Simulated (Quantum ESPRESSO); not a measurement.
# Bands by layer and vacuum level of monolayer SnO, strain -1 %, part 4 of 4

Wanted: the bands by layer, the work function or ionisation potential, and valence spectra of monolayer SnO, strain -1 %. Spin–orbit coupling is left out of the bands unless a step names it.

Quantum ESPRESSO 7.5; DFT, PBEsol, plane waves, ultrasoft GBRV pseudopotentials, scalar-relativistic.

So far, gap on the k-mesh (eV): step 2 (relaxation) 2.56; step 3 (self-consistent run) 2.58.

**5. Projected DOS and spectra (continued)**

Shapes are the site's partial DOS without matrix elements, which overweights lines from ligand s bands. Emission peaks, by row:

```csv
line,energy (eV),height (%)
O K,-7.148,50.59
O K,-4.648,91.39
O K,-4.098,89.26
O K,-3.548,83.47
O K,-2.398,100
O K,-1.298,61.87
O K,-0.598,85.92
"O K, E along x",-7.098,49.26
"O K, E along x",-4.798,84.13
"O K, E along x",-4.048,68.88
"O K, E along x",-2.348,116.3
"O K, E along x",-1.348,78.67
"O K, E along x",-0.698,92.7
"O K, E along y",-7.098,49.67
"O K, E along y",-4.848,83.01
"O K, E along y",-4.048,67.55
"O K, E along y",-2.348,104.7
"O K, E along y",-1.298,91.73
"O K, E along y",-0.698,114
"O K, E along z",-7.148,53
"O K, E along z",-4.148,132
"O K, E along z",-3.598,130.1
"O K, E along z",-2.948,102.1
"O K, E along z",-0.198,128.3
```

The spectra weight each projected shell by its atomic cross section (Dirac–Hartree–Slater) and angular factor, for unpolarised light with the analyser at 54.7° from the beam. Broadening, on top of any smearing of the DOS itself: a Gaussian of 0.3 eV and a Lorentzian of 0.2 eV plus 0.05 times the binding energy (full widths). Each atom is damped by exp[−depth/(λ cos θ)], θ = 0° from the normal, λ from the universal curve. Curves are cut 10 eV under the photon energy, above any shell that the free atom's threshold puts out of reach, or at the lower edge of the window: 11.2 eV at 21.2 eV, 21 eV at 60 eV, 21 eV at 1486.7 eV and 21 eV at 8047.8 eV. Dipole terms alone, which is rough above 3 keV; no background, satellites or final-state effects.

Share of each shell in the spectrum's area (%), by photon energy:

```csv
shell,21.2 eV,60 eV,1486.7 eV,8047.8 eV
Sn 4d,0.0,86.2,89.3,67.4
Sn 5s,0.1,0.2,3.2,20.1
Sn 5p,6.0,0.1,1.8,6.1
O 2s,0.0,1.8,4.8,6.1
O 2p,93.9,11.7,1.0,0.2
```

**6. Bands by layer**

The bands are solved at chosen points on the fixed potential, and their plane-wave coefficients give each state's share by layer.

File bands.in:

```
&control
  calculation = 'bands'
  prefix = 'pes'
  outdir = './tmp'
  pseudo_dir = './pp'
  verbosity = 'high'
/
&system
  ibrav = 0
  nat = 4
  ntyp = 2
  ecutwfc = 40.0
  ecutrho = 200.0
  occupations = 'smearing'
  nbnd = 28
  smearing = 'fd'
  degauss = 0.00147
/
&electrons
  conv_thr = 2.4e-08
  mixing_beta = 0.3
  electron_maxstep = 120
  mixing_mode = 'local-TF'
  diago_full_acc = .true.
/
ATOMIC_SPECIES
Sn 118.7100 sn_pbesol_v1.4.uspp.F.UPF
O 15.9990 o_pbesol_v1.2.uspp.F.UPF
CELL_PARAMETERS angstrom
 3.760644930 -0.000000000 0.000000000
 0.502892240 3.726866820 0.000000000
 0.000000000 0.000000000 17.735521130
ATOMIC_POSITIONS crystal
Sn 0.014693300 0.014693150 0.567831130
O 1.014998730 0.514535910 0.500919250
O 0.514535830 1.014998670 0.500919250
Sn 0.514772140 0.514772270 0.434092300
K_POINTS crystal
46
 0.50000000 0.00000000 0.00000000 1
 0.45833333 0.00000000 0.00000000 1
 0.41666667 0.00000000 0.00000000 1
 0.37500000 0.00000000 0.00000000 1
 0.33333333 0.00000000 0.00000000 1
 0.29166667 0.00000000 0.00000000 1
 ! [... 38 more points ...]
 0.05555556 -0.05555556 0.00000000 1
 0.02777778 -0.02777778 0.00000000 1
```

On the command line:

```sh
> OMP_NUM_THREADS=1 mpirun -n 4 pw.x -nk 4 -in bands.in > bands.out
```

Output:

```text
[banner, memory and clock lines left out]
Program PWSCF v.7.5 starts

          URL

     Atomic positions and unit cell read from directory:
     ./tmp/pes.save/

     G-vector sticks info

     bravais-lattice index     =            0
     lattice parameter (alat)  =       7.1066  a.u.
     unit-cell volume          =    1677.4391 (a.u.)^3
     number of atoms/cell      =            4
     number of atomic types    =            2
     number of electrons       =        40.00
     number of Kohn-Sham states=           28
     kinetic-energy cutoff     =      40.0000  Ry
     charge density cutoff     =     200.0000  Ry
     Exchange-correlation= SLA  PW   PSX  PSC
                           (   1   4  10   8   0   0   0)

     celldm(1)=   7.106589  celldm(2)=   0.000000  celldm(3)=   0.000000
     celldm(4)=   0.000000  celldm(5)=   0.000000  celldm(6)=   0.000000

     crystal axes: (cart. coord. in units of alat)
               a(1) = (   1.000000  -0.000000   0.000000 )
               a(2) = (   0.133725   0.991018   0.000000 )
               a(3) = (   0.000000   0.000000   4.716085 )

     reciprocal axes: (cart. coord. in units 2 pi/alat)
               b(1) = (  1.000000 -0.134937  0.000000 )
               b(2) = (  0.000000  1.009063 -0.000000 )
               b(3) = ( -0.000000  0.000000  0.212040 )

     PseudoPot. # 1 for Sn read from file:
     ./pp/sn_pbesol_v1.4.uspp.F.UPF
     Pseudo is Ultrasoft + core correction, Zval = 14.0
     Generated by new atomic code, or converted to UPF format
     Using radial grid of  891 points,  6 beta functions with:
                l(1) =   0
                l(2) =   0
                l(3) =   1
                l(4) =   1
                l(5) =   2
                l(6) =   2
     Q(r) pseudized with  8 coefficients,  rinner =    1.350   1.350   1.350
                                                       1.350   1.350

     PseudoPot. # 2 for O  read from file:
     ./pp/o_pbesol_v1.2.uspp.F.UPF
     Pseudo is Ultrasoft + core correction, Zval =  6.0
     Generated by new atomic code, or converted to UPF format
     Using radial grid of  737 points,  5 beta functions with:
                l(1) =   0
                l(2) =   0
                l(3) =   1
                l(4) =   1
                l(5) =   2
     Q(r) pseudized with  8 coefficients,  rinner =    0.900   0.900   0.900
                                                       0.900   0.900

     atomic species   valence    mass     pseudopotential
     Sn               14.00   118.71000     Sn( 1.00)
     O                 6.00    15.99900     O ( 1.00)

     No symmetry found

                                    s                        frac. trans.

      isym =  1     identity

 cryst.   s( 1) = (     1          0          0      )
                  (     0          1          0      )
                  (     0          0          1      )

 cart.    s( 1) = (  1.0000000 -0.0000000  0.0000000 )
                  (  0.0000000  1.0000000  0.0000000 )
                  (  0.0000000  0.0000000  1.0000000 )

   Cartesian axes

     site n.     atom                  positions (alat units)
         1        Sn     tau(   1) = (   0.0166581   0.0145612   2.6779399  )
         2        O      tau(   2) = (   1.0838050   0.5099143   2.3623778  )
         3        O      tau(   3) = (   0.6502665   1.0058820   2.3623778  )
         4        Sn     tau(   4) = (   0.5836101   0.5101486   2.0472162  )

   Crystallographic axes

     site n.     atom                  positions (cryst. coord.)
         1        Sn     tau(   1) = (  0.0146933  0.0146931  0.5678311  )
         2        O      tau(   2) = (  1.0149987  0.5145359  0.5009193  )
         3        O      tau(   3) = (  0.5145358  1.0149987  0.5009193  )
         4        Sn     tau(   4) = (  0.5147721  0.5147723  0.4340923  )

     number of k points=    46  Fermi-Dirac smearing, width (Ry)=  0.0015
                       cart. coord. in units 2pi/alat
        k(    1) = (   0.5000000  -0.0674685   0.0000000), wk =   0.0434783
        k(    2) = (   0.4583333  -0.0618461   0.0000000), wk =   0.0434783
        k(    3) = (   0.4166667  -0.0562238   0.0000000), wk =   0.0434783
        k(    4) = (   0.3750000  -0.0506014   0.0000000), wk =   0.0434783
        k(    5) = (   0.3333333  -0.0449790   0.0000000), wk =   0.0434783
        k(    6) = (   0.2916667  -0.0393566   0.0000000), wk =   0.0434783
        k(    7) = (   0.2500000  -0.0337343   0.0000000), wk =   0.0434783
        k(    8) = (   0.2083333  -0.0281119   0.0000000), wk =   0.0434783
        k(    9) = (   0.1666667  -0.0224895   0.0000000), wk =   0.0434783
        k(   10) = (   0.1250000  -0.0168671   0.0000000), wk =   0.0434783
        k(   11) = (   0.0833333  -0.0112447   0.0000000), wk =   0.0434783
        k(   12) = (   0.0416667  -0.0056224   0.0000000), wk =   0.0434783
        k(   13) = (   0.0000000   0.0000000   0.0000000), wk =   0.0434783
        k(   14) = (   0.0312500   0.0273165   0.0000000), wk =   0.0434783
        k(   15) = (   0.0625000   0.0546329   0.0000000), wk =   0.0434783
        k(   16) = (   0.0937500   0.0819494   0.0000000), wk =   0.0434783
[...]
cryst. coord.
[...]
k(   39) = (   0.2222222  -0.2222222   0.0000000), wk =   0.0434783
        k(   40) = (   0.1944444  -0.1944444   0.0000000), wk =   0.0434783
        k(   41) = (   0.1666667  -0.1666667   0.0000000), wk =   0.0434783
        k(   42) = (   0.1388889  -0.1388889   0.0000000), wk =   0.0434783
        k(   43) = (   0.1111111  -0.1111111   0.0000000), wk =   0.0434783
        k(   44) = (   0.0833333  -0.0833333   0.0000000), wk =   0.0434783
        k(   45) = (   0.0555556  -0.0555556   0.0000000), wk =   0.0434783
        k(   46) = (   0.0277778  -0.0277778   0.0000000), wk =   0.0434783

     Dense  grid:    79979 G-vectors     FFT dimensions: (  32,  32, 160)

     Smooth grid:    57349 G-vectors     FFT dimensions: (  30,  30, 135)

     Dynamical RAM for                 wfc:       3.06 MB

     Dynamical RAM for     wfc (w. buffer):       3.06 MB

     Dynamical RAM for           str. fact:       2.44 MB

     Dynamical RAM for           local pot:       0.00 MB

     Dynamical RAM for          nlocal pot:       6.78 MB

     Dynamical RAM for                qrad:       2.27 MB

     Dynamical RAM for          rho,v,vnew:       7.41 MB

     Dynamical RAM for           G-vectors:       5.01 MB

     Dynamical RAM for          h,s,v(r/c):       0.14 MB

     Dynamical RAM for          <psi|beta>:       0.03 MB

     Dynamical RAM for                 psi:       6.12 MB

     Dynamical RAM for                hpsi:       6.12 MB

     Dynamical RAM for                spsi:       6.12 MB

     Dynamical RAM for      wfcinit/wfcrot:       6.14 MB

     Dynamical RAM for           addusdens:      58.27 MB

     The potential is recalculated from file :
     ./tmp/pes.save/charge-density

     negative rho (up, down):  2.191E-04 0.000E+00
     Starting wfcs are   26 randomized atomic wfcs +    2 random wfcs

     Band Structure Calculation
     Davidson diagonalization with overlap

     Computing kpt #:     1  of    12 on this pool

     Computing kpt #:     2  of    12 on this pool

     Computing kpt #:     3  of    12 on this pool

     Computing kpt #:     4  of    12 on this pool

     Computing kpt #:     5  of    12 on this pool

     Computing kpt #:     6  of    12 on this pool

     Computing kpt #:     7  of    12 on this pool

     Computing kpt #:     8  of    12 on this pool

     Computing kpt #:     9  of    12 on this pool

     Computing kpt #:    10  of    12 on this pool

     Computing kpt #:    11  of    12 on this pool

     Computing kpt #:    12  of    12 on this pool

     ethr =  6.00E-11,  avg # of iterations = 50.6

     End of band structure calculation

          k = 0.5000-0.0675 0.0000 (  7160 PWs)   bands (ev):

   -21.9679 -21.9668 -21.6426 -21.6420 -21.6138 -21.6109 -21.5483 -21.5467
   -21.5089 -21.5040 -18.7606 -18.7548  -7.6972  -7.6895  -5.4510  -5.4481
    -4.7372  -4.7289  -2.0520  -2.0441   1.5746   1.5845   4.4575   4.4659
     5.6965   5.7057   6.2418   6.2457

          k = 0.4583-0.0618 0.0000 (  7152 PWs)   bands (ev):

   -21.9862 -21.9447 -21.6454 -21.6389 -21.6140 -21.6111 -21.5499 -21.5453
   -21.5101 -21.5042 -18.9464 -18.5725  -7.8852  -7.4784  -5.6442  -5.2399
    -4.9649  -4.5017  -2.2350  -1.8792   1.5788   1.6512   4.3166   4.4861
     5.5992   5.7392   5.9167   6.2322

          k = 0.4167-0.0562 0.0000 (  7162 PWs)   bands (ev):

   -22.0015 -21.9178 -21.6484 -21.6352 -21.6146 -21.6118 -21.5524 -21.5436
   -21.5133 -21.5049 -19.1355 -18.3939  -8.0528  -7.2429  -5.8187  -5.1904
    -5.0209  -4.2803  -2.4218  -1.7418   1.6429   1.7967   4.0795   4.3948
     5.4608   5.5751   5.6571   6.1422

          k = 0.3750-0.0506 0.0000 (  7167 PWs)   bands (ev):

   -22.0140 -21.8867 -21.6514 -21.6312 -21.6158 -21.6128 -21.5554 -21.5421
   -21.5177 -21.5064 -19.3220 -18.2249  -8.1964  -6.9907  -5.9693  -5.4047
    -4.7989  -4.0828  -2.5865  -1.6426   1.7647   2.0117   3.7865   4.2269
     5.2294   5.3237   5.4551   6.1295

          k = 0.3333-0.0450 0.0000 (  7159 PWs)   bands (ev):

   -22.0241 -21.8514 -21.6545 -21.6269 -21.6185 -21.6130 -21.5587 -21.5408
   -21.5226 -21.5085 -19.5030 -18.0683  -8.3172  -6.7269  -6.0931  -5.6033
    -4.5805  -3.9306  -2.7017  -1.5813   1.9394   2.2736   3.4650   4.0346
     4.9255   5.1597   5.1993   6.1408

          k = 0.2917-0.0394 0.0000 (  7159 PWs)   bands (ev):

   -22.0322 -21.8126 -21.6576 -21.6243 -21.6207 -21.6121 -21.5624 -21.5395
[...]
4.6445   4.9330   5.0021   6.0166

          k = 0.2500-0.0337 0.0000 (  7168 PWs)   bands (ev):

[...]
4.3942   4.6817   4.8555   5.7684

          k = 0.2083-0.0281 0.0000 (  7160 PWs)   bands (ev):

[...]
4.2066   4.4605   4.7271   5.5482

          k = 0.1667-0.0225 0.0000 (  7154 PWs)   bands (ev):

[...]
4.2772   4.6245   4.6347   5.3608

          k = 0.1250-0.0169 0.0000 (  7148 PWs)   bands (ev):

[...]
4.1347   4.5600   5.1062   5.2090

          k = 0.0833-0.0112 0.0000 (  7150 PWs)   bands (ev):

[...]
4.0334   4.5475   5.0929   5.5334

          k = 0.0417-0.0056 0.0000 (  7152 PWs)   bands (ev):

[...]
3.9729   4.5899   5.0127   5.8015

          k = 0.0000 0.0000 0.0000 (  7165 PWs)   bands (ev):

[...]
3.9528   4.6250   4.9802   5.8765

          k = 0.0312 0.0273 0.0000 (  7157 PWs)   bands (ev):

[...]
3.9721   4.5383   5.0152   5.7986

          k = 0.0625 0.0546 0.0000 (  7145 PWs)   bands (ev):

[...]
4.0302   4.3266   5.0975   5.5881

          k = 0.0938 0.0819 0.0000 (  7141 PWs)   bands (ev):

[...]
4.0665   4.1280   5.2150   5.2923

          k = 0.1250 0.1093 0.0000 (  7131 PWs)   bands (ev):

[...]
k = 0.1562 0.1366 0.0000 (  7141 PWs)   bands (ev):

[...]
k = 0.1875 0.1639 0.0000 (  7169 PWs)   bands (ev):

[...]
k = 0.2188 0.1912 0.0000 (  7163 PWs)   bands (ev):

[...]
k = 0.2500 0.2185 0.0000 (  7173 PWs)   bands (ev):

[...]
k = 0.2812 0.2458 0.0000 (  7167 PWs)   bands (ev):

[...]
k = 0.3125 0.2732 0.0000 (  7163 PWs)   bands (ev):

[...]
k = 0.3438 0.3005 0.0000 (  7191 PWs)   bands (ev):

[...]
k = 0.3750 0.3278 0.0000 (  7189 PWs)   bands (ev):

[...]
k = 0.4062 0.3551 0.0000 (  7212 PWs)   bands (ev):

[...]
k = 0.4375 0.3824 0.0000 (  7194 PWs)   bands (ev):

[...]
k = 0.4688 0.4097 0.0000 (  7200 PWs)   bands (ev):

[...]
k = 0.5000 0.4371 0.0000 (  7200 PWs)   bands (ev):

[...]
k = 0.4722-0.5402 0.0000 (  7204 PWs)   bands (ev):

[...]
k = 0.4444-0.5084 0.0000 (  7208 PWs)   bands (ev):

[...]
k = 0.4167-0.4767 0.0000 (  7202 PWs)   bands (ev):

[...]
k = 0.3889-0.4449 0.0000 (  7176 PWs)   bands (ev):

[...]
k = 0.2222-0.2542 0.0000 (  7141 PWs)   bands (ev):

[...]
4.2563   4.7694   4.9141   5.3411

          k = 0.1944-0.2224 0.0000 (  7149 PWs)   bands (ev):

[...]
4.3492   4.6296   4.7172   5.0547

          k = 0.1667-0.1907 0.0000 (  7149 PWs)   bands (ev):

[...]
4.4295   4.4572   4.6554   4.9162

          k = 0.1389-0.1589 0.0000 (  7163 PWs)   bands (ev):

[...]
4.4665   4.4981   4.8665   5.0296

          k = 0.1111-0.1271 0.0000 (  7159 PWs)   bands (ev):

[...]
4.2836   4.5500   5.2321   5.2851

          k = 0.0833-0.0953 0.0000 (  7141 PWs)   bands (ev):

[...]
-21.5319 -21.5264 -20.2296 -17.5469  -8.6722  -6.3610  -6.2360  -5.3346
    -4.1063  -3.6563  -2.5065  -1.5723   1.8517   2.1707   3.2374   3.8616
     4.1386   4.5863   5.2066   5.4585

          k = 0.0556-0.0636 0.0000 (  7153 PWs)   bands (ev):

   -22.0575 -21.6687 -21.6682 -21.6172 -21.5972 -21.5875 -21.5671 -21.5424
   -21.5329 -21.5275 -20.3103 -17.4940  -8.6895  -6.3838  -6.2695  -5.3087
    -4.0632  -3.6321  -2.3198  -1.5981   1.6832   1.9904   3.5465   3.7779
     4.0351   4.6092   5.0905   5.6683

          k = 0.0278-0.0318 0.0000 (  7169 PWs)   bands (ev):

   -22.0579 -21.6704 -21.6697 -21.6164 -21.5984 -21.5865 -21.5465 -21.5428
   -21.5335 -21.5288 -20.3612 -17.4611  -8.7023  -6.4740  -6.2072  -5.2986
    -4.0451  -3.6077  -2.1894  -1.6144   1.5721   1.8732   3.6635   3.8430
     3.9733   4.6213   5.0106   5.8203

     XML data file, pseudopotentials, collected wavefunctions

                                        0.00s GPU  (     763 calls)
```

Elapsed: 36 s, on 4 MPI ranks of Arm Neoverse V2, shared host; 2.4 min of CPU time.

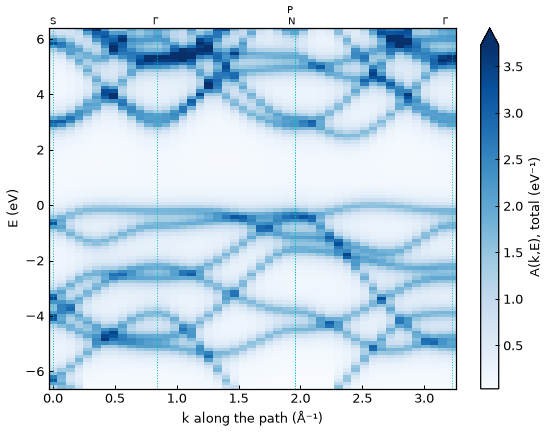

A(k,E), total over k along the path and E. Zero: valence-band maximum.

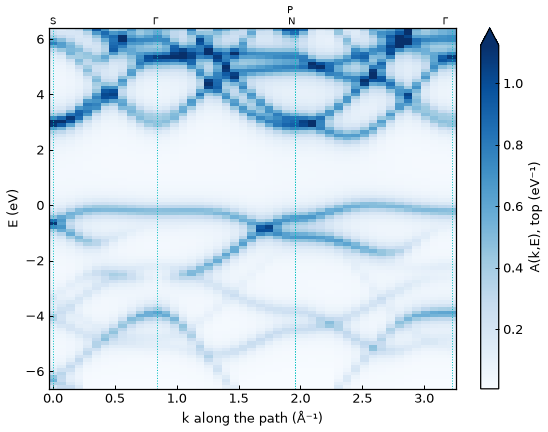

A(k,E), top over k along the path and E. Zero: valence-band maximum.

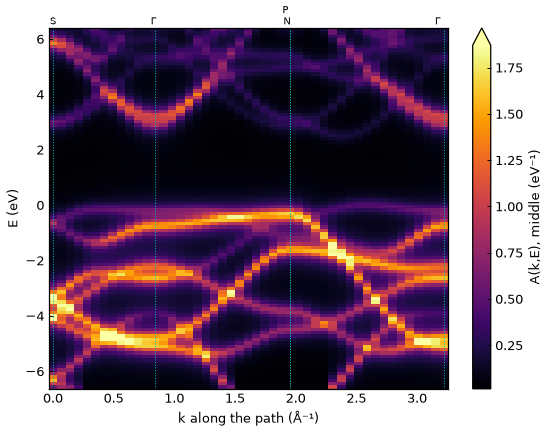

A(k,E), middle over k along the path and E. Zero: valence-band maximum.

Peaks of A(k,E) at the labelled points: for each region the eleven nearest the zero at most, each over 6 % of that point's highest, and the highest may be left out; weight and spread sum the levels within three half widths or 0.3 eV, so near peaks share levels. Peaks of the spectral function, the first 40 of 97 rows:

```csv
point,weight on,E (eV),A (1/eV),weight near the peak,rms spread of levels (eV)
S,total,-6.29,3.227,2,0.004
S,total,-4.05,3.455,2,0.001
S,total,-3.33,3.445,2,0.004
S,total,-0.65,3.229,2,0.004
S,total,2.97,3.216,2,0.005
S,total,5.87,3.277,2,0.004
S,top,-6.29,0.553,0.344,0.004
S,top,-4.05,0.391,0.233,0.001
S,top,-3.35,0.177,0.088,0.004
S,top,-0.65,1.089,0.68,0.002
S,top,2.97,1.248,0.778,0.002
S,top,5.85,0.781,0.469,0.003
S,middle,-6.29,1.615,0.998,0.004
S,middle,-4.05,2.072,1.174,0.001
S,middle,-3.33,2.727,1.623,0.004
S,middle,-0.65,0.889,0.543,0.004
S,middle,2.97,0.537,0.329,0.005
S,middle,5.87,1.373,0.855,0.004
Γ,total,-5.07,2.145,2,0.16
Γ,total,-4.81,2.177,2,0.16
Γ,total,-3.89,1.785,1,0
Γ,total,-2.63,1.968,2,0.221
Γ,total,-2.21,1.962,2,0.221
Γ,total,-0.73,1.873,2,0.261
Γ,total,-0.23,1.857,2,0.261
Γ,total,2.97,2.191,2,0.15
Γ,total,3.19,2.199,2,0.15
Γ,total,5.33,3.924,3,0.133
Γ,total,6.03,2.314,2,0.178
Γ,top,-4.79,0.14,0.101,0.159
Γ,top,-3.89,0.628,0.388,0
Γ,top,-2.21,0.131,0.095,0.203
Γ,top,-0.23,0.505,0.329,0.123
Γ,top,2.95,0.477,0.399,0.147
Γ,top,5.33,1.086,0.701,0.092
Γ,top,6.03,0.772,0.605,0.172
Γ,middle,-5.07,1.672,1.581,0.16
Γ,middle,-4.81,1.661,1.581,0.16
Γ,middle,-3.91,0.417,0.168,0
Γ,middle,-2.63,1.585,1.479,0.218
```

States with weight above 0.08 nearest the zero at S of the zone, within the window kept, -6.8 to 6.4 eV (levels that the program groups as degenerate share a row):

```csv
E (eV),"weight, total","weight, top","weight, middle"
-4.05,1.00,0.13,0.59
-4.05,1.00,0.10,0.59
-3.34,1.00,0.04,0.81
-3.33,1.00,0.05,0.81
-0.66,1.00,0.62,0.27
-0.65,1.00,0.06,0.27
2.97,1.00,0.75,0.16
2.98,1.00,0.03,0.17
5.85,1.00,0.40,0.42
5.86,1.00,0.07,0.43
```

States with weight above 0.08 nearest the zero at Γ of the zone, within the window kept, -6.8 to 6.4 eV (levels that the program groups as degenerate share a row):

```csv
E (eV),"weight, total","weight, top","weight, middle"
-5.11,1.00,0.05,0.80
-4.79,1.00,0.05,0.78
-3.90,1.00,0.39,0.17
-2.64,1.00,0.03,0.86
-2.20,1.00,0.07,0.62
-0.75,1.00,0.02,0.89
-0.22,1.00,0.31,0.29
2.93,1.00,0.24,0.42
3.23,1.00,0.16,0.53
5.05,1.00,0.09,0.04
```

States with weight above 0.08 nearest the zero at N of the zone, within the window kept, -6.8 to 6.4 eV (levels that the program groups as degenerate share a row):

```csv
E (eV),"weight, total","weight, top","weight, middle"
-4.50,1.00,0.15,0.45
-3.83,1.00,0.14,0.47
-1.60,1.00,0.01,0.92
-1.14,1.00,0.39,0.18
-0.48,1.00,0.39,0.17
-0.32,1.00,0.01,0.93
2.85,1.00,0.42,0.10
3.12,1.00,0.38,0.16
4.95,1.00,0.40,0.16
5.40,1.00,0.39,0.16
```

States with weight above 0.08 nearest the zero at P of the zone, within the window kept, -6.8 to 6.4 eV (levels that the program groups as degenerate share a row):

```csv
E (eV),"weight, total","weight, top","weight, middle"
-4.50,1.00,0.15,0.45
-3.83,1.00,0.14,0.47
-1.60,1.00,0.01,0.92
-1.14,1.00,0.39,0.18
-0.48,1.00,0.39,0.17
-0.32,1.00,0.01,0.93
2.85,1.00,0.42,0.10
3.12,1.00,0.38,0.16
4.95,1.00,0.40,0.16
5.40,1.00,0.39,0.16
```

**7. What came out**

```
ionisation potential          : 5.40 eV
electron affinity (Kohn–Sham) : 2.91 eV
```

What this shows: The valence top of monolayer SnO, strain -1 % lies 5.40 eV below the vacuum and the lowest empty level 2.91 eV. The gap on the path is indirect, between two points on the line from P to Γ. At 21.2 eV the valence spectrum has its highest listed peaks within 10.8 eV at 0.6 eV (O 2p), 2.4 eV (O 2p), 4.1 eV (O 2p), 4.6 eV (O 2p) and 7.1 eV (O 2p). At 1486.7 eV the valence spectrum has its highest listed peaks within 13 eV at 0.3 eV (Sn 5s), 2.3 eV (mixed, O 2p leading), 4.7 eV (mixed, Sn 5p leading) and 7.1 eV (Sn 5s), and the deeper Sn 4d line at 20.2 eV is higher still (without the spin–orbit splitting that a measurement shows). The shell named is the one with most of the intensity, cross sections included, not always the one with most states there. In the main run, from 1486.7 eV towards hard X-rays the Sn 5s share grows by 17 points, as its cross section falls more slowly with photon energy than those of the shells it gains on. The strain counts from the parent's lattice, not from this functional's own. Where the k-mesh misses a band edge that the path finds, ionisation potential and affinity are moved to the path's edges (step: bands potential). Semilocal functionals put filled localised shells such as Sn 4d too near the top of the filled states. Spin–orbit coupling is left out, which matters for the heavy atoms here. The affinity uses the Kohn–Sham gap, which is too small, so the true affinity is lower and the true ionisation potential usually higher.

[Logs are printed without paths, hosts, clocks, repeated set-up lines and the standing remarks that a program may print on its own settings, such as how far it seeks lower states.]

[Hosts, paths, dates, database ids (printed as entryN), source tags and the programs' standing remarks are cut or masked in the printed files.]

[Maps of the electrostatic potential energy from the unnamed code leave out the sawtooth potential of an applied field or a dipole correction, so their vacuum need not be flat; work functions include it.]
